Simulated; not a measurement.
# NaCaVO4 (Cmcm): Mo_V, q = −1

Wanted: the geometry of Mo_V at charge −1 in NaCaVO4 (Cmcm), and the states that it brings. We take a cell of 28 host atoms with 1 V taken out and 1 Mo put in.

Program: an electronic-structure code. Level of theory: plane-wave PAW DFT, PBEsol; relaxation and single points of a defect supercell at fixed charge in a uniform background. Results are calculated unless marked as measured.

**1. The starting structure**

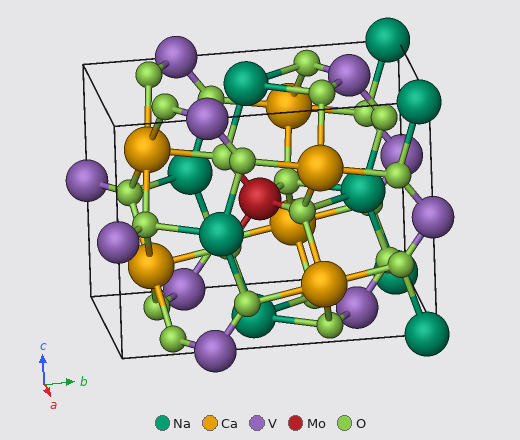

The starting structure, seen slightly off an axis (sodium teal, calcium orange, vanadium purple, molybdenum red, oxygen green). Some periodic images of atoms are drawn too.

The cell holds 28 atoms: 4 Na, 4 Ca, 3 V, 1 Mo and 16 O. Its edges and angles: a = 5.850 Å, b = 9.253 Å, c = 7.106 Å, α = 90.0°, β = 90.0°, γ = 90.0°. It derives from NaCaVO4 (space group Cmcm). Nearest the centre at fractional (0.500, 0.352, 0.250): Mo12 at 0.00 Å, O14 at 1.69 Å, O20 at 1.69 Å, O28 at 1.74 Å, O23 at 1.74 Å, Na4 at 3.03 Å, Na3 at 3.33 Å, Na2 at 3.57 Å. The cell carries charge −1.

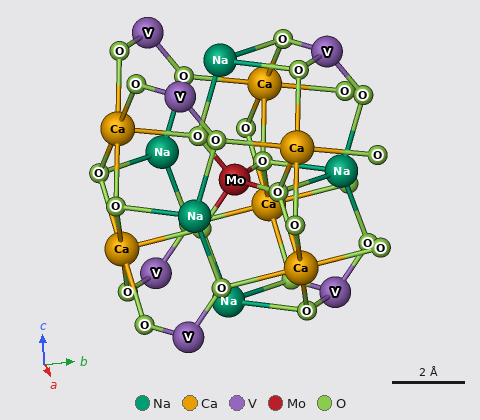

The atoms within 5 Å of the centre.

Screening for the image-charge correction: ε∞ = (3.41, 3.40, 3.29), ε0 = (23.61, 8.76, 7.34), computed on the host (DFPT, PBEsol).

The cell's shortest repeat is 5.8 Å.

The run is spin-polarised, with the moment locked to 2 μB.

**2. Relaxing the atoms, PBEsol**

Each atom starts 0.05 Å or so off its site in a random direction: a symmetric start keeps its symmetry, and would miss off-centre moves and Jahn–Teller distortions. Forces are taken at one point at (¼, ¼, ¼). The cell holds 1 electron more than the neutral one, with a uniform background that keeps it neutral on the whole. The moment is locked at 2 μB to get this spin state; other moments, where tried, are runs of their own.

qm1_M2.relax/input.yaml reads:

```yaml
crystal:
  lattice:
    - [5.84954686, 0.0, 0.0]
    - [0.0, 9.2529522, 0.0]
    - [0.0, 0.0, 7.10634231]
  atoms:
    - { symbol: Na, position: [0.0, 0.82040618, 0.75] }
    - { symbol: Na, position: [0.5, 0.32040618, 0.75] }
    - { symbol: Na, position: [0.0, 0.17959382, 0.25] }
    - { symbol: Na, position: [0.5, 0.67959382, 0.25] }
    - { symbol: Ca, position: [0.0, 0.5, 0.5] }
    - { symbol: Ca, position: [0.5, 0.0, 0.5] }
    - { symbol: Ca, position: [0.0, 0.5, 0.0] }
    - { symbol: Ca, position: [0.5, 0.0, 0.0] }
    - { symbol: V, position: [0.0, 0.14794337, 0.75] }
    - { symbol: V, position: [0.5, 0.64794337, 0.75] }
    - { symbol: V, position: [0.0, 0.85205663, 0.25] }
    - { symbol: Mo, position: [0.5, 0.35205663, 0.25], spin: 2.0 }
    - { symbol: O, position: [0.0, 0.74561744, 0.05756989] }
    - { symbol: O, position: [0.5, 0.24561744, 0.05756989] }
    - { symbol: O, position: [0.0, 0.25438256, 0.55756989] }
    - { symbol: O, position: [0.5, 0.75438256, 0.55756989] }
    - { symbol: O, position: [0.0, 0.25438256, 0.94243011] }
    - { symbol: O, position: [0.5, 0.75438256, 0.94243011] }
    - { symbol: O, position: [0.0, 0.74561744, 0.44243011] }
    - { symbol: O, position: [0.5, 0.24561744, 0.44243011] }
    - { symbol: O, position: [0.24110214, 0.03747483, 0.75] }
    - { symbol: O, position: [0.74110214, 0.53747483, 0.75] }
    - { symbol: O, position: [0.25889786, 0.46252517, 0.25] }
    - { symbol: O, position: [0.75889786, 0.96252517, 0.25] }
    - { symbol: O, position: [0.25889786, 0.53747483, 0.75] }
    - { symbol: O, position: [0.75889786, 0.03747483, 0.75] }
    - { symbol: O, position: [0.24110214, 0.96252517, 0.25] }
    - { symbol: O, position: [0.74110214, 0.46252517, 0.25] }
  host:
    repeats: [1, 1, 1]
    atoms:
      - { symbol: Na, position: [0.0, 0.82040618, 0.75] }
      - { symbol: Na, position: [0.5, 0.32040618, 0.75] }
      # ... 26 more atoms of the perfect host
total_charge: -1
basis:
  ecutwfc: 420
  xc_grid: 2
hamiltonian:
  xc: pbesol
  pseudopotentials: { kind: paw, paw: { folder: soft_1 }, xc_functional: pbe }
kpoints:
  mp_grid: { grid: [1, 1, 1], shift: [0.25, 0.25, 0.25] }
magnetization:
  spin_polarized: true
  initial_magnetization: 2
  spin_locking: { lock_magnetization: hard }
scf:
  occupations: { method: fixed }
  max_iter: 100
output:
  forces: true
  charged_corrections:
    epsilon: [3.41, 3.4, 3.29]
    static_epsilon: [23.61, 8.76, 7.34]
    defect_position: [0.5, 0.352057, 0.25]
relax:
  f_tol: 0.02
  max_steps: 80
  random_displacement: { amplitude: 0.05, seed: 4937 }
checkpoint:
  write: "../qm1_M2.relax.run"
  compress: false
  write_wavefunctions: true
  write_every: 100000
```

Started as:

```bash
$ dft run input.yaml --threads 4 --pin off --max-ram 15073MiB --backend cpu --events-out ev --progress --plain --runs-dir out
```

Numbers of over 12 decimals in the logs are rounded to 6 here.

The program printed:

```text
[... repeated set-up lines and file paths are left out, and long positions are rounded to six places ...]
Engine: dft, aarch64-unknown-linux-gnu
Pseudopotentials: kind: paw
Pseudopotential: Na, paw, valence charge 9, recommended cutoff 420 eV (normal), soft_1/Na.paw
Pseudopotential: Ca, paw, valence charge 10, recommended cutoff 420 eV (normal), soft_1/Ca.paw
Pseudopotential: V, paw, valence charge 13, recommended cutoff 420 eV (normal), soft_1/V.paw
Pseudopotential: Mo, paw, valence charge 14, recommended cutoff 420 eV (normal), soft_1/Mo.paw
Pseudopotential: O, paw, valence charge 6, recommended cutoff 420 eV (normal), soft_1/O.paw
Functional definition: PBEsol
  exchange = pbesol_x
  correlation = pbesol_c
Crystal: 28 atoms, lattice volume = 384.635 Å³
Basis set: ecut = 420 eV, 7527 PW (Γ), exchange–correlation on 80×128×96 points (8 copies of the dense FFT grid, shifted against one another)
Bands: 142, of which v1, the nominal top of the filled ones, is band 113 counted from 1 (112 counted from 0)
Symmetry: 1 space group operations
k-points: 1
Non-local potential: Na, projectors of the file, l = 0: 3, l = 1: 2, l = 2: 1
Non-local potential: Ca, projectors of the file, l = 0: 3, l = 1: 2, l = 2: 2
Non-local potential: V, projectors of the file, l = 0: 3, l = 1: 2, l = 2: 3, l = 3: 1
Non-local potential: Mo, projectors of the file, l = 0: 3, l = 1: 2, l = 2: 2, l = 3: 1
Non-local potential: O, projectors of the file, l = 0: 2, l = 1: 2, l = 2: 1
PAW form: soft (Blöchl's): semilocal exchange-correlation on the pseudo side does not see the compensation charge
PAW frozen core: Na, regenerated for the run's functional, and the local potential with it (the file was generated under x = pbe(κ = 0.804, μ = 0.219515), c = pbe(β = 0.066725))
PAW frozen core: Ca, regenerated for the run's functional, and the local potential with it (the file was generated under x = pbe(κ = 0.804, μ = 0.219515), c = pbe(β = 0.066725))
PAW frozen core: V, regenerated for the run's functional, and the local potential with it (the file was generated under x = pbe(κ = 0.804, μ = 0.219515), c = pbe(β = 0.066725))
PAW frozen core: Mo, regenerated for the run's functional, and the local potential with it (the file was generated under x = pbe(κ = 0.804, μ = 0.219515), c = pbe(β = 0.066725))
PAW frozen core: O, regenerated for the run's functional, and the local potential with it (the file was generated under x = pbe(κ = 0.804, μ = 0.219515), c = pbe(β = 0.066725))
PAW one-centre angular grid: Na, 110 points (default); XC on 64 Gauss nodes
PAW one-centre angular grid: Ca, 110 points (default); XC on 64 Gauss nodes
PAW one-centre angular grid: V, 590 points (default); XC on 64 Gauss nodes
PAW one-centre angular grid: Mo, 590 points (default); XC on 64 Gauss nodes
PAW one-centre angular grid: O, 110 points (default); XC on 64 Gauss nodes
Initial density: superposition of atomic densities (chi_scale 0.1, normalization cell, long waves kept (reshape's long-wave potential 0.38 eV rms))
Starting moments: Σ|m| = 2 μB on 1 of 28 sites
Initial wavefunctions: pseudopotential atomic-orbital guess
Functional: x = pbesol(κ = 0.804, μ = 0.123457), c = pbesol(β = 0.046)
SCF iter   1: F=—  HF=-35643.440972 eV  |F-HF|=—  |Δ(HF+E_count)|=         —  Δρ=7.29e-2 (↑7.29e-2 ↓3.69e-2)  dr2=8.07e1  dr2_m=3.44e0  M=2.000 μB ∫|m|=2.196 μB  β_m=0.30  ethr=3.10e-3  ⟨swp⟩=6.0  Hψ=856  notcnv=0  defer=46
preconditioner: auto → Resta (q_TF=auto, 2.497 Å⁻¹)  ε∞=5.4  [insulator: Δε(μ)=0.222 eV  Ē_g=10.264 eV  n_scr=110 (ndim 8)  ℏωp=21.6 eV  f_vac=0.000  ε∞_Penn≈5.4]
spin=Collinear: Resta preconditioning applied to the charge; magnetization (m = ρ↑ − ρ↓) channel mixes plain (no charge-response kernel on spin).
SCF iter   2: F=—  HF=-35633.680169 eV  |F-HF|=—  |Δ(HF+E_count)|=    9.76e0  Δρ=5.86e-2 (↑5.86e-2 ↓2.79e-2)  dr2=4.34e1  dr2_m=2.44e0  M=2.000 μB ∫|m|=2.294 μB  β_m=0.35  ethr=3.10e-3  ⟨swp⟩=3.0  Hψ=539  notcnv=0  defer=52
SCF iter   3: F=—  HF=-35630.030518 eV  |F-HF|=—  |Δ(HF+E_count)|=    3.65e0  Δρ=5.54e-2 (↑5.54e-2 ↓2.31e-2)  dr2=3.66e1  dr2_m=1.93e0  M=2.000 μB ∫|m|=2.315 μB  β_m=0.32  ethr=3.10e-3  ⟨swp⟩=2.0  Hψ=540  notcnv=0  defer=52
SCF iter   4: F=—  HF=-35626.478409 eV  |F-HF|=—  |Δ(HF+E_count)|=    3.55e0  Δρ=4.44e-2 (↑4.44e-2 ↓1.33e-2)  dr2=1.80e1  dr2_m=1.50e0  M=2.000 μB ∫|m|=2.308 μB  β_m=0.43  ethr=3.10e-3  ⟨swp⟩=5.5  Hψ=855  notcnv=0  defer=52
SCF iter   5: F=—  HF=-35626.515885 eV  |F-HF|=—  |Δ(HF+E_count)|=   3.75e-2  Δρ=4.59e-2 (↑4.59e-2 ↓1.42e-2)  dr2=2.12e1  dr2_m=1.33e0  M=2.000 μB ∫|m|=2.339 μB  β_m=0.34  ethr=3.10e-3  ⟨swp⟩=3.0  Hψ=615  notcnv=0  defer=52
SCF iter   6: F=—  HF=-35625.675467 eV  |F-HF|=—  |Δ(HF+E_count)|=   8.40e-1  Δρ=2.74e-2 (↑2.74e-2 ↓6.75e-3)  dr2=5.96e0  dr2_m=5.34e-1  M=2.000 μB ∫|m|=2.277 μB  β_m=0.37  ethr=3.10e-3  ⟨swp⟩=2.5  Hψ=331  notcnv=0  defer=53
SCF iter   7: F=—  HF=-35625.564169 eV  |F-HF|=—  |Δ(HF+E_count)|=   1.11e-1  Δρ=3.89e-2 (↑3.89e-2 ↓5.32e-3)  dr2=1.38e1  dr2_m=1.25e0  M=2.000 μB ∫|m|=2.311 μB  β_m=0.35  ethr=2.64e-3  ⟨swp⟩=3.5  Hψ=485  notcnv=0  defer=46  recentre
SCF iter   8: F=—  HF=-35625.576895 eV  |F-HF|=—  |Δ(HF+E_count)|=   1.27e-2  Δρ=3.12e-2 (↑3.12e-2 ↓3.36e-3)  dr2=9.26e0  dr2_m=8.10e-1  M=2.000 μB ∫|m|=2.394 μB  β_m=0.36  ethr=2.64e-3  ⟨swp⟩=3.0  Hψ=356  notcnv=0  defer=52
SCF iter   9: F=—  HF=-35625.838930 eV  |F-HF|=—  |Δ(HF+E_count)|=   2.62e-1  Δρ=4.56e-2 (↑4.56e-2 ↓2.24e-3)  dr2=1.74e1  dr2_m=1.76e0  M=2.000 μB ∫|m|=2.386 μB  β_m=0.35  ethr=2.64e-3  ⟨swp⟩=2.0  Hψ=411  notcnv=0  defer=49
SCF iter  10: F=—  HF=-35625.232849 eV  |F-HF|=—  |Δ(HF+E_count)|=   6.06e-1  Δρ=1.91e-2 (↑1.91e-2 ↓1.60e-3)  dr2=2.68e0  dr2_m=3.21e-1  M=2.000 μB ∫|m|=2.251 μB  β_m=0.57  ethr=2.64e-3  ⟨swp⟩=2.5  Hψ=251  notcnv=0  defer=49
SCF iter  11: F=—  HF=-35625.202784 eV  |F-HF|=—  |Δ(HF+E_count)|=   3.01e-2  Δρ=1.70e-2 (↑1.70e-2 ↓1.52e-3)  dr2=1.90e0  dr2_m=2.51e-1  M=2.000 μB ∫|m|=2.222 μB  β_m=0.50  ethr=1.19e-3  ⟨swp⟩=2.0  Hψ=315  notcnv=0  defer=50
SCF iter  12: F=—  HF=-35625.192165 eV  |F-HF|=—  |Δ(HF+E_count)|=   1.06e-2  Δρ=1.34e-2 (↑1.34e-2 ↓8.17e-4)  dr2=1.39e0  dr2_m=1.56e-1  M=2.000 μB ∫|m|=2.196 μB  β_m=0.43  ethr=8.39e-4  ⟨swp⟩=1.5  Hψ=245  notcnv=0  defer=48
SCF iter  13: F=—  HF=-35625.180973 eV  |F-HF|=—  |Δ(HF+E_count)|=   1.12e-2  Δρ=5.95e-3 (↑5.95e-3 ↓5.32e-4)  dr2=2.41e-1  dr2_m=3.11e-2  M=2.000 μB ∫|m|=2.182 μB  β_m=0.56  ethr=6.14e-4  ⟨swp⟩=1.0  Hψ=240  notcnv=0  defer=47
[...]
SCF iter  14: F=—  HF=-35627.177567 eV  |F-HF|=—  |Δ(HF+E_count)|=   5.11e-9  Δρ=8.24e-6 (↑8.24e-6 ↓8.00e-7)  dr2=4.88e-7  dr2_m=5.47e-8  M=2.000 μB ∫|m|=2.165 μB  β_m=0.39  ethr=4.44e-11  ⟨swp⟩=2.0  Hψ=313  notcnv=0  defer=44
iter 15 did not close the SCF: its close was put off for a magnetic moment that had not settled (scf_convergence_deferred on its scf_iter line)
SCF iter  15: F=-35627.177567 eV  HF=-35627.177567 eV  |F-HF|=7.25e-8  |Δ(HF+E_count)|=   4.98e-9  Δρ=3.42e-6 (↑3.42e-6 ↓5.69e-7)  dr2=8.21e-8  dr2_m=9.25e-9  M=2.000 μB ∫|m|=2.165 μB  β_m=0.38  ethr=4.42e-11  ⟨swp⟩=1.5  Hψ=533  notcnv=0
iter 16 did not close the SCF: its close was put off for a magnetic moment that had not settled (scf_convergence_deferred on its scf_iter line)
SCF iter  16: F=-35627.177567 eV  HF=-35627.177567 eV  |F-HF|=1.64e-8  |Δ(HF+E_count)|=  6.69e-10  Δρ=1.56e-6 (↑1.56e-6 ↓2.57e-7)  dr2=1.87e-8  dr2_m=1.89e-9  M=2.000 μB ∫|m|=2.165 μB  β_m=0.32  ethr=3.63e-11  ⟨swp⟩=2.0  Hψ=541  notcnv=0
SCF iter  17: F=-35627.177567 eV  HF=-35627.177567 eV  |F-HF|=9.60e-10  |Δ(HF+E_count)|=  2.18e-11  Δρ=4.36e-7 (↑4.36e-7 ↓1.66e-7)  dr2=1.54e-9  dr2_m=1.36e-10  M=2.000 μB ∫|m|=2.165 μB  ethr=8.27e-12  ⟨swp⟩=1.0  Hψ=532  notcnv=0
SCF 12 converged in 17 iterations: F = -35627.177567 eV  dr2 = 1.54e-9
relax step  12: F+E_penalty+E_count = -35627.17756674 eV  Δ(F+E_penalty+E_count) = -2.008e-4 eV  max|allowed force component| = 1.703e-2 eV/Å  Δτ_max = 0.0093 Å  (17 SCF iters, accepted)
NSCF: frozen V_eff on 1 k-points
the band table was solved once a step of the walk had ended and its energy, with any forces and stress, was formed, with the checks that follow a solve (1307 applications of the Hamiltonian). They found nothing against the state; [...]
SCF converged after 17 iterations
Stability checked in part: among states of this total moment the steps that led to this state did not find it unstable. No probe was made; neither looks for a lower state of another moment (fixed_total_moment; see scf.lower_state_search)
Magnetization: 2.0000 μB (114.0000 up, 112.0000 down)
Absolute magnetization: 2.1747 μB (∫|ρ↑−ρ↓|, with the PAW one-centre terms)
Spin contamination: 0.0064 ħ² per cell (⟨S²⟩ above its minimum at these occupations)
Per-site moments (μB) at R_I (Å): [(0.00155331, 0.942015), (0.00118408, 0.955470), (0.00284939, 0.956077), [... 25 left out ...]
Free energy (F): -35627.177567 eV
Harris-Foulkes:  -35627.177567 eV  (|F-HF|=9.60e-10)
Internal energy: -35627.177567 eV  (E = F + TS)
E sigma→0 (E₀):  -35627.177567 eV
Fermi energy:    8.785109 (↑ 8.785109, ↓ 4.825422) eV
--- Per-component energies (eV) ---
  E_band       = -2536.486267
  E_kinetic    = 5482.303708
  E_local      = -20260.461734  (includes V_loc(G=0)·N_el)
  E_nonlocal   = 2718.176265
  E_hartree    = 7311.887400
  E_xc         = -2312.140513
  E_vxc        = -2940.352296  (∫ρ·V_xc dr)
  E_paw        = -13465.210845  (= ΣΔE_a)
  E_vpaw       = -2159.942689  (= ΣTr[D̂ρ^β])
  E_aug_tail   = 0.015573  (compensation charges beyond the density's cutoff)
  E_ewald      = -15103.664318
  E_core_change = 1.916898  (= ΣΔE_core)
  E_smearing   = -0.000000  (= −TS)
  E_closure    = 0.000000  (closes the sum)
  E_deformation_potential = -15.066108  (in the stress; not in F)
  Σ components = -35627.177567   (vs F -35627.177567, Δ=0.00e0)
--- Forces (eV/Å), atoms counted from 1 ---
  atom   1  Na     0.00138284    -0.00022332     0.00125246
  atom   2  Na     0.00231708    -0.00047953    -0.00193000
  atom   3  Na     0.00114060    -0.00055680    -0.00170904
  atom   4  Na     0.00182638    -0.00079938    -0.00164012
  atom   5  Ca     0.00309598     0.00076838     0.00147725
  atom   6  Ca     0.00132882     0.00392317    -0.00271313
  atom   7  Ca     0.00272148     0.00212256     0.00294259
  atom   8  Ca     0.00085405    -0.00366106    -0.00020480
  atom   9  V      0.00138482    -0.00422750     0.00131692
  atom  10  V     -0.00264613     0.00408421     0.00144970
  atom  11  V     -0.00530100    -0.00307686     0.00309619
  atom  12  Mo     0.00481501    -0.00150849     0.01703329
  atom  13  O     -0.00030342     0.00033221    -0.00061789
  atom  14  O     -0.00677246    -0.00745963    -0.01003612
  atom  15  O     -0.00510286    -0.00149222    -0.00143078
  atom  16  O     -0.00204065     0.00067601    -0.00099480
  atom  17  O      0.00415708    -0.00239743    -0.00671092
  atom  18  O      0.00065625    -0.00292103    -0.00118723
  atom  19  O     -0.00075893    -0.00060577    -0.00126081
  atom  20  O      0.00205809     0.00450828     0.00453392
  atom  21  O     -0.00728814     0.00694778     0.00342740
  atom  22  O      0.00106796     0.00022303     0.00192400
  atom  23  O     -0.00660543     0.00350953    -0.00545565
  atom  24  O     -0.00132355     0.00319491    -0.00136310
  atom  25  O      0.00117559    -0.00210455    -0.00071986
  atom  26  O      0.00160147    -0.00027968    -0.00084970
  atom  27  O      0.00431116     0.00258619    -0.00127361
  atom  28  O      0.00225640    -0.00107444     0.00163827
  max |Σ_I F_I| component: 8.57e-6 eV/Å
--- Charged-cell corrections in eV (Makov–Payne, q = -1.000 e, ε = [23.610, 8.760, 7.340]) ---
  F (periodic)     = -35627.177567  (uncorrected; the corrections below are reported, never added to it)
  E_corr1          = +0.168796  (monopole, q²α_M/2ε̄L, of the cell on which ε is isotropic)
  F Makov-Payne    = -35627.008771  (F + E_corr1; no measured alignment; for a localised charge, not one spread in a band: unchecked)
  no potential alignment in this run, which stands beside a crystal: run the host's input off dft write-host-input, and read the two finished runs by dft place-levels (neither reads a slab, a wire or a sheet, whose cell leaves a vacuum)
--- Band table (eV) ---
  k-point 0 ↑: bands = ["-57.8968", "-57.8520", "-57.6284", "-55.1382", [... 134 left out ...] "12.6213", "12.6474", "12.7296", "12.8019"]
  k-point 0 ↓: bands = ["-57.6986", "-57.5843", "-57.1753", "-54.6747", [... 134 left out ...] "12.6527", "12.6843", "12.7713", "12.8367"]
--- Relaxed structure (12 steps of the walk, 11 accepted, 0 SCFs on fresh bases) ---
  F+E_penalty+E_count = -35627.17756674 eV   max|allowed force component| = 1.703e-2 eV/Å
  atoms:
    - { symbol: Na, position: [0.009351, 0.826297, 0.749081] }
    - { symbol: Na, position: [0.489848, 0.315453, 0.757330] }
    - { symbol: Na, position: [0.008641, 0.171489, 0.242291] }
    - { symbol: Na, position: [0.488438, 0.692700, 0.254198] }
    - { symbol: Ca, position: [-0.000413, 0.499686, 0.504681] }
    - { symbol: Ca, position: [0.501510, -0.000864, 0.505018] }
    - { symbol: Ca, position: [-0.009019, 0.504402, -0.002605] }
    - { symbol: Ca, position: [0.506713, -0.005635, -0.003608] }
    - { symbol: V, position: [0.002545, 0.151741, 0.746043] }
    - { symbol: V, position: [0.497268, 0.646521, 0.751881] }
    - { symbol: V, position: [0.000628, 0.850241, 0.251128] }
    - { symbol: Mo, position: [0.499287, 0.355676, 0.255796] }
    - { symbol: O, position: [0.001131, 0.747723, 0.053642] }
    - { symbol: O, position: [0.442726, 0.232609, 0.065618] }
    - { symbol: O, position: [0.045359, 0.255493, 0.548395] }
    - { symbol: O, position: [0.491156, 0.755434, 0.560160] }
    - { symbol: O, position: [-0.033405, 0.260812, 0.939550] }
    - { symbol: O, position: [0.501266, 0.751309, 0.947736] }
    - { symbol: O, position: [7.713919576224247e-5, 0.744698, 0.445606] }
    - { symbol: O, position: [0.564224, 0.240523, 0.452413] }
    - { symbol: O, position: [0.246545, 0.037849, 0.758125] }
    - { symbol: O, position: [0.738067, 0.533302, 0.748377] }
    - { symbol: O, position: [0.251813, 0.479773, 0.245563] }
    - { symbol: O, position: [0.759308, 0.962536, 0.249884] }
    - { symbol: O, position: [0.254919, 0.533807, 0.752918] }
    - { symbol: O, position: [0.763829, 0.032391, 0.744288] }
    - { symbol: O, position: [0.246842, 0.958606, 0.252826] }
    - { symbol: O, position: [0.738071, 0.486828, 0.256716] }
```

Run time: 88 s. Hardware: 4 threads of Arm Neoverse V1, shared host; peak memory 0.96 GiB.

(Continued in part 2 of 2.)

[Logs are printed without paths, hosts, clocks, repeated set-up lines and the standing remarks that a program may print on its own settings, such as how far it seeks lower states.]

[Hosts, paths, dates, database ids (printed as entryN), source tags and the programs' standing remarks are cut or masked in the printed files.]

[A defect's name tells the site on which it was built; relaxed atoms can leave that site.]

[For some hosts the program warned that the k-mesh of the response run may be too coarse for force constants and the static dielectric constant; such warnings are not shown here.]
